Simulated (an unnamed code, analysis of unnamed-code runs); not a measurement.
# Ca_Al in AlN (P6_3mc), charge 0, part 2 of 2

Wanted: the geometry of Ca_Al at charge 0 in AlN (P6_3mc), and the states that it brings. We take a cell of 72 host atoms with 1 Al taken out and 1 Ca put in.

unnamed code; plane-wave PAW DFT, PBE; relaxation and single points of a defect supercell.

So far: The structure; Relaxing the atoms, PBE.

**2. Relaxing the atoms, PBE (continued)**

Level of this step: plane-wave PAW DFT, PBE; relaxation of all atoms of a defect supercell; PAW set soft_1 (unnamed code).

Step by step:

| step | energy less that of the first step (eV) | largest force component (eV/Å) |
| --- | --- | --- |
| 1 | 0.0000 | 7.3329 |
| 2 | -4.5494 | 2.9702 |
| 3 | -6.0256 | 0.2102 |
| 4 | -5.9023 | 0.7716 |
| 5 | -6.0511 | 0.0440 |
| 6 | -6.0524 | 0.0555 |
| 7 | -6.0537 | 0.0801 |
| 8 | -6.0551 | 0.0415 |
| 9 | -6.0559 | 0.0216 |
| 10 | -6.0561 | 0.0152 |
| 11 | -6.0562 | 0.0041 |

Relaxation step 4 was tried and not accepted.

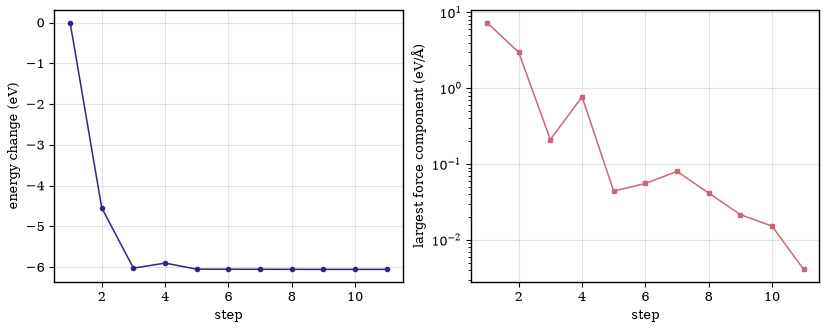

Energy and largest force along the relaxation.

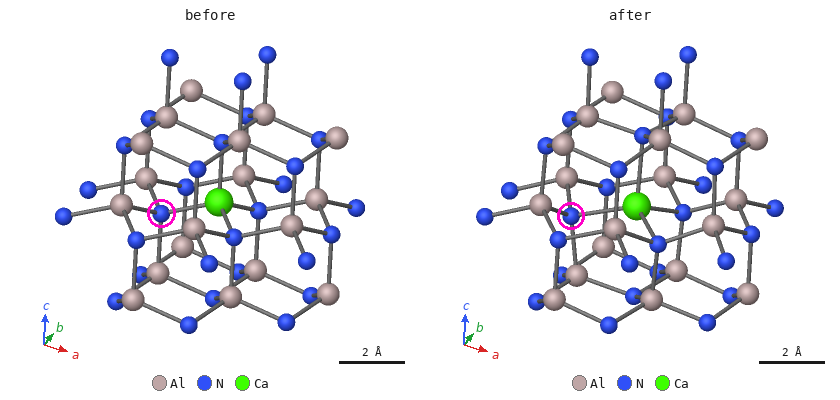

Before and after: the atoms that start within 5 Å of the centre. N11, which moves most, is ringed if it is among them.

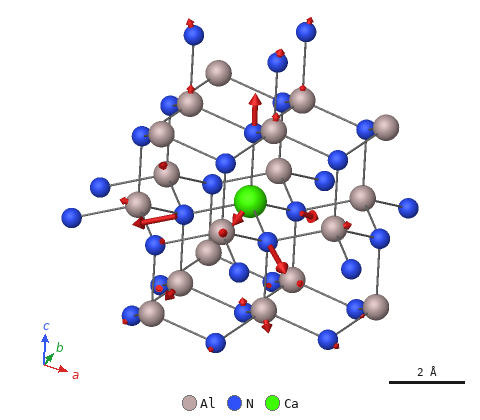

Displacements in the relaxation from the typed sites near the centre, exaggerated, the mean shift taken out; the longest in the cell stands for 0.37 Å.

The atoms that moved most (Å, from the sites as typed, ahead of the random displacement, the mean shift of all atoms taken out):

| atom | dx | dy | dz | length |
| --- | --- | --- | --- | --- |
| N11 | -0.320 | -0.149 | -0.121 | 0.373 |
| N35 | 0.311 | -0.141 | -0.118 | 0.362 |
| N40 | 0.000 | -0.008 | 0.260 | 0.260 |
| N43 | 0.002 | 0.196 | -0.080 | 0.212 |
| Ca34 | -0.006 | -0.104 | -0.099 | 0.144 |
| Al9 | -0.060 | -0.026 | -0.090 | 0.111 |
| Al33 | 0.059 | -0.025 | -0.084 | 0.106 |
| N15 | -0.026 | -0.010 | 0.069 | 0.074 |

The largest force component ends at 0.0041 eV/Å, within the tolerance of 0.01 eV/Å. The energy fell by 6.06 eV, counted from the randomly displaced start.

Neighbours of Ca34 at the end:

| atom | distance (Å) |
| --- | --- |
| N43 | 2.184 |
| N35 | 2.191 |
| N11 | 2.193 |
| N40 | 2.276 |
| N36 | 2.941 |
| Al9 | 3.090 |
| Al33 | 3.091 |
| Al2 | 3.102 |
| Al26 | 3.105 |
| Al41 | 3.118 |

**3. Single point on the relaxed structure**

The relaxed structure is kept and the sampling changed to a 2×2×2 shifted mesh. This run also reports how far each state near the gap is spread, and the spin density at the nuclei.

The sampling is now a 2×2×2 shifted mesh.

Contents of q0_M1.point/input.yaml:

```yaml
crystal:
  checkpoint: "../q0_M1.relax_smeared.run"
  host: checkpoint
basis:
  ecutwfc: 420
  xc_grid: 2
hamiltonian:
  xc: pbe
  pseudopotentials: { kind: paw, paw: { folder: soft_1 } }
kpoints:
  mp_grid: { grid: [2, 2, 2], shift: [0.5, 0.5, 0.5] }
magnetization:
  spin_polarized: true
  initial_magnetization: 1
  spin_locking: { lock_magnetization: hard }
scf:
  occupations: { method: fermi_dirac, width: 0.01 }
  max_iter: 60
output:
  forces: true
  eigenvalues: true
  charged_corrections:
    epsilon: [4.49, 4.49, 4.72]
    static_epsilon: [8.15, 8.15, 9.65]
    defect_position: [0.444444, 0.555556, 0.499618]
  eigenstates: { localisation: true }
  populations: true
  efg: {}
checkpoint:
  read: "../q0_M1.relax_smeared.run"
  write: "../q0_M1.point.run"
  compress: false
  write_wavefunctions: false
  write_every: 100000
```

Started as:

```bash
> dft run input.yaml --threads 4 --pin off --max-ram 7536MiB --backend cpu --events-out ev --progress --plain --runs-dir out
```

Numbers of over 12 decimals in the logs are rounded to 6 here.

Log:

```text
[...]
crystal.checkpoint: the structure is that of <dir>, a `relax` run, at its step 11: its result, under pbe at a charge of 0 e; 72 atoms read, 0 with a starting moment; crystal.structure_sha256 for this input is
[...]
Crystal: 72 atoms, lattice volume = 766.132 Å³
Basis set: ecut = 420 eV, 14913 PW (Γ), exchange–correlation on 128×128×144 points (8 copies of the dense FFT grid, shifted against one another)
Bands: 220, of which v1, the nominal top of the filled ones, is band 148 counted from 1 (147 counted from 0)
Symmetry: 1 space group operations
[...]
k-points: 4 of 8 (time reversal used)
[...]
Stability of the state it starts from, as read at its close in the collinear treatment: not read negative (Ritz values of 1 − χ₀K, real part plus size of imaginary part, from 0.92 to 1.2, by its mixing steps under no symmetry); [...]
Starting moments: Σ|m| = 1 μB on 72 of 72 sites; this step starts from the density that it was given
[...]
iter 1 solved again at ethr=1.27e-4 eV; its pass at ethr=3.10e-3 eV (dr2=3.75e-1 eV) is discarded
[...]
SCF iter  11: F=-34548.391893 eV  HF=-34548.391893 eV  |F-HF|=1.51e-9  |Δ(HF+E_count)|=   7.48e-9  Δρ=4.91e-7 (↑3.16e-7 ↓4.91e-7)  dr2=4.24e-9  dr2_m=2.18e-10  M=1.000 μB ∫|m|=1.085 μB  ethr=1.57e-11  ⟨swp⟩=3.0  Hψ=3443  notcnv=0
SCF 1 converged in 11 iterations: F = -34548.391893 eV  dr2 = 4.24e-9
[...]
SCF converged after 11 iterations
[...]
Magnetization: 1.0000 μB (148.0000 up, 147.0000 down)
Absolute magnetization: 1.0873 μB (∫|ρ↑−ρ↓|, with the PAW one-centre terms)
[...]
Per-site moments (μB) at R_I (Å): [(-1.3836278291988237e-5, 0.780486), (-0.000209042, 0.767518), (0.00482709, 0.785035), [... 69 left out ...]
Free energy (F): -34548.391893 eV
[...]
Internal energy: -34548.391810 eV  (E = F + TS)
E sigma→0 (E₀):  -34548.391851 eV
Entropy (-TS):   -0.000083 eV (-0.001 meV/atom)
Fermi energy:    7.418002 (↑ 9.491398, ↓ 7.418002) eV
[...]
--- Forces (eV/Å), atoms counted from 1 ---
  atom   1  Al     0.00532911     0.02717774     0.07450852
  atom   2  Al    -0.02090727     0.08215808     0.00965257
  [... 8 atoms left out ...]
  atom  11  N      0.14580753    -0.11900449    -0.05322577
  [... 22 atoms left out ...]
  atom  34  Ca     0.00123689     0.10897718     0.15220241
  atom  35  N     -0.15506344    -0.11283960    -0.06003442
  atom  36  N     -0.00375566     0.04009806    -0.09617103
  [... 3 atoms left out ...]
  atom  40  N     -0.00247387     0.03021367    -0.23700542
  atom  41  Al    -0.00015376    -0.07402671    -0.08945102
  atom  42  Al    -0.13753252     0.04025402     0.12469372
  atom  43  N      0.01264142     0.06625708    -0.02232418
  [... 1 atom left out ...]
  atom  45  Al     0.00076730     0.04410899     0.07852463
  [... 20 atoms left out ...]
  atom  66  Al     0.13762201     0.02650111     0.12739211
  [... 6 atoms left out ...]
  max |Σ_I F_I| component: 1.08e-4 eV/Å
--- PAW observables at the nuclei: V_zz in 10²¹ V/m², potentials from the cell's mean, atoms counted from 1 ---
  [... 20 lines on atoms farther from the defect left out ...]
  atom  11  N  V_zz =    +2.407842   η = 0.0993   by run symmetry: allowed
            electrostatic potential = -516.533469 V   contact ρ = 1416.083133 e/Å³   contact ρ_s (e/Å³): all electrons +0.180586, valence +0.462846
  [... 44 lines on atoms farther from the defect left out ...]
  atom  34  Ca V_zz =    +0.773865   η = 0.5196   by run symmetry: allowed
[...]
atom  35  N  V_zz =    +1.759315   η = 0.1239   by run symmetry: allowed
[...]
atom  36  N  V_zz =    -0.425749   η = 0.8445   by run symmetry: allowed
[...]
atom  40  N  V_zz =    -1.907793   η = 0.0879   by run symmetry: allowed
[...]
atom  41  Al V_zz =    +0.437096   η = 0.0899   by run symmetry: allowed
[...]
atom  42  Al V_zz =    +1.329646   η = 0.9242   by run symmetry: allowed
[...]
atom  43  N  V_zz =    -1.741167   η = 0.0282   by run symmetry: allowed
[...]
atom  45  Al V_zz =    -1.334206   η = 0.3016   by run symmetry: allowed
[...]
atom  66  Al V_zz =    -1.328898   η = 0.9460   by run symmetry: allowed
[...]
--- Band table (eV; the first three rows and the last of 8) ---
[...]
[... further k-points left out ...]
--- Löwdin populations: 72 sites ---
  site symbol       q [e]    m [muB]
     0     Al      1.9230    -0.0004
     1     Al      1.9608    -0.0083
  [... 8 atoms left out ...]
    10      N      5.9956     0.3550
  [... 22 atoms left out ...]
    33     Ca      8.1788     0.0091
    34      N      6.0133     0.3141
    35      N      6.0012     0.0190
  [... 3 atoms left out ...]
    39      N      6.1194     0.0084
    40     Al      1.9565    -0.0016
    41     Al      1.9518    -0.0008
    42      N      6.1226     0.0616
  [... 1 atom left out ...]
    44     Al      1.9519    -0.0002
  [... 20 atoms left out ...]
    65     Al      1.9514    -0.0012
  [... 6 atoms left out ...]
  spilling = 0.008334 (of n_electrons = 295.000000)
```

Elapsed: 2.2 min, on 4 threads of Arm Neoverse V1, shared host; peak memory 3.5 GiB.

Under PBE at a 2×2×2 shifted mesh the largest force component on this structure is 0.24 eV/Å, so it isn't at rest in these settings.

From eigenstates.tsv, first k-point; energies on the run's zero. The participation number counts the atoms that a state is spread over, of 72; bands count from 0.

| spin | band | energy (eV) | occupation | participation | largest share on | share |
| --- | --- | --- | --- | --- | --- | --- |
| down | 141 | 6.654 | 1.00 | 42.6 | N11 | 0.05 |
| down | 142 | 6.704 | 1.00 | 38.9 | N35 | 0.06 |
| down | 143 | 6.764 | 1.00 | 36.1 | N23 | 0.06 |
| down | 144 | 6.901 | 1.00 | 21.5 | N43 | 0.12 |
| down | 145 | 7.076 | 1.00 | 10.4 | N40 | 0.23 |
| down | 146 | 7.296 | 1.00 | 9.3 | N40 | 0.21 |
| down | 147 | 7.532 | 0.00 | 5.9 | N35 | 0.32 |
| down | 148 | 12.140 | 0.00 | 33.6 | Ca34 | 0.12 |
| down | 149 | 12.259 | 0.00 | 59.9 | Ca34 | 0.04 |
| down | 150 | 12.372 | 0.00 | 63.9 | Ca34 | 0.04 |
| down | 151 | 12.461 | 0.00 | 46.8 | Ca34 | 0.09 |
| up | 142 | 6.673 | 1.00 | 40.4 | N43 | 0.05 |
| up | 143 | 6.709 | 1.00 | 38.9 | N11 | 0.05 |
| up | 144 | 6.790 | 1.00 | 40.9 | N43 | 0.05 |
| up | 145 | 6.854 | 1.00 | 16.0 | N11 | 0.15 |
| up | 146 | 7.090 | 1.00 | 10.5 | N43 | 0.21 |
| up | 147 | 7.211 | 1.00 | 7.0 | N40 | 0.32 |
| up | 148 | 12.127 | 0.00 | 33.0 | Ca34 | 0.12 |
| up | 149 | 12.253 | 0.00 | 59.9 | Ca34 | 0.04 |
| up | 150 | 12.359 | 0.00 | 62.4 | Ca34 | 0.05 |
| up | 151 | 12.454 | 0.00 | 46.4 | Ca34 | 0.09 |
| up | 152 | 12.525 | 0.00 | 54.8 | Ca34 | 0.07 |

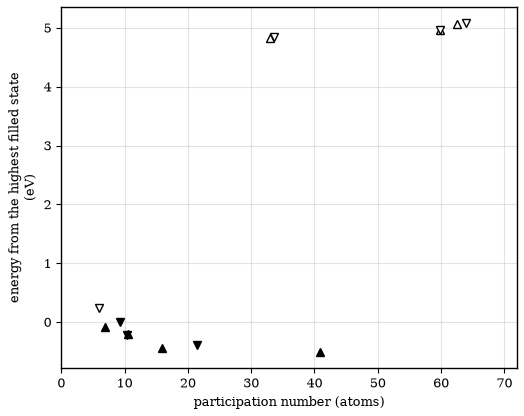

States next to the filling edge at the first k-point: energy against spread. Filled marks are occupied, open marks empty; triangles up and down are the spins.

Under PBE at the first k-point of a 2×2×2 shifted mesh, the highest filled state is spin down, spread over 9 of 72 atoms, and the lowest empty one, 0.24 eV above it, is spin down, spread over 6 of 72 atoms.

Valence electrons by atom (Löwdin), nearest atoms first, with the excess over far atoms of the same element, which can also hold differences between inequivalent host sites (the log counts sites from 0):

| atom | distance from the centre (Å) | electrons | excess |
| --- | --- | --- | --- |
| Ca34 | 0.14 | 8.179 | - |
| N43 | 2.11 | 6.123 | 0.108 |
| N40 | 2.18 | 6.119 | 0.105 |
| N35 | 2.26 | 6.013 | -0.001 |
| N11 | 2.27 | 5.996 | -0.019 |
| N36 | 3.03 | 6.001 | -0.013 |
| Al41 | 3.13 | 1.957 | 0.035 |
| Al66 | 3.13 | 1.951 | 0.030 |

The largest moments in the atoms' spheres: N11 0.24, N35 0.21, N59 0.10, N43 0.04, Ca34 0.03, N51 0.03 μB.

Isotropic hyperfine couplings from the contact spin densities (Fermi contact term with core polarisation, no dipolar part), the largest:

| atom | isotope | distance from the centre (Å) | contact spin density (e/Å³) | A (MHz) |
| --- | --- | --- | --- | --- |
| Al10 | 27Al | 3.19 | -0.0940 | -16.2 |
| Al58 | 27Al | 3.18 | -0.0848 | -14.7 |
| Al2 | 27Al | 3.19 | -0.0732 | -12.6 |
| Al26 | 27Al | 3.19 | -0.0623 | -10.8 |
| Al9 | 27Al | 3.20 | -0.0563 | -9.7 |
| Al33 | 27Al | 3.19 | -0.0505 | -8.7 |
| N11 | 14N | 2.27 | 0.181 | 8.6 |
| N35 | 14N | 2.26 | 0.153 | 7.3 |
| Al50 | 27Al | 5.41 | -0.0299 | -5.2 |
| Al57 | 27Al | 5.40 | -0.0197 | -3.4 |

From the caveats of place-levels on the PBE run of this state at a 2×2×2 shifted mesh, each cut to its opening words:

- charge 0 (1 μB): its displacements don't fall off away from the defect: farther atoms stand 0.016 Å off the host's places

**4. Outcome**

```
charge                                                                 : 0
total moment                                                           : 1.00 μB, locked in the input
energy gained in the first finished relaxation of this state as set up : 6.06 eV, from the randomly displaced start
largest displacement from the ideal sites                              : 0.37 Å
neighbours of Ca34                                                     : N 2.18, N 2.19, N 2.19, N 2.28, N 2.94, Al 3.09, Al 3.09, Al 3.10, Al 3.10, Al 3.12 Å
move of Ca34 off its site                                              : 0.14 Å
highest filled state at the first k-point                              : spin down, spread over 9 of 72 atoms
lowest empty state at the first k-point                                : 0.24 eV above it, spin down, spread over 6 of 72 atoms
largest moment in an atom's sphere                                     : 0.24 μB on N11
```

What this shows: At charge 0 the cell relaxes by 6.06 eV from its start (a figure that depends in part on that start) in its first finished relaxation; after the last one (PBE) atoms stand up to 0.37 Å from the ideal sites; at the first k-point the highest filled state is spread over 9 of 72 atoms and the lowest empty one lies 0.24 eV above it. place-levels (PBE) holds charge 0 at 1 μB, and puts (+1/0) at 0.00 eV (with band filling) above the valence top, with a gap of 4.02 eV. The energy fell by 6.056 eV from the randomly displaced start; against the sites as typed, N11 ends farthest off, by 0.37 Å, once the mean shift is taken out. What this leaves open: PBE makes the gap too small and tends to spread out bound carriers; force components of up to 0.24 eV/Å remain in a run at the final settings.

[Logs are printed without paths, hosts, clocks, repeated set-up lines and the standing remarks that a program may print on its own settings, such as how far it seeks lower states.]

[Hosts, paths, dates, database ids (printed as entryN), source tags and the programs' standing remarks are cut or masked in the printed files.]

[A defect's name tells the site on which it was built; relaxed atoms can leave that site.]

[For some hosts the program warned that the k-mesh of the response run may be too coarse for force constants and the static dielectric constant; such warnings are not shown here.]
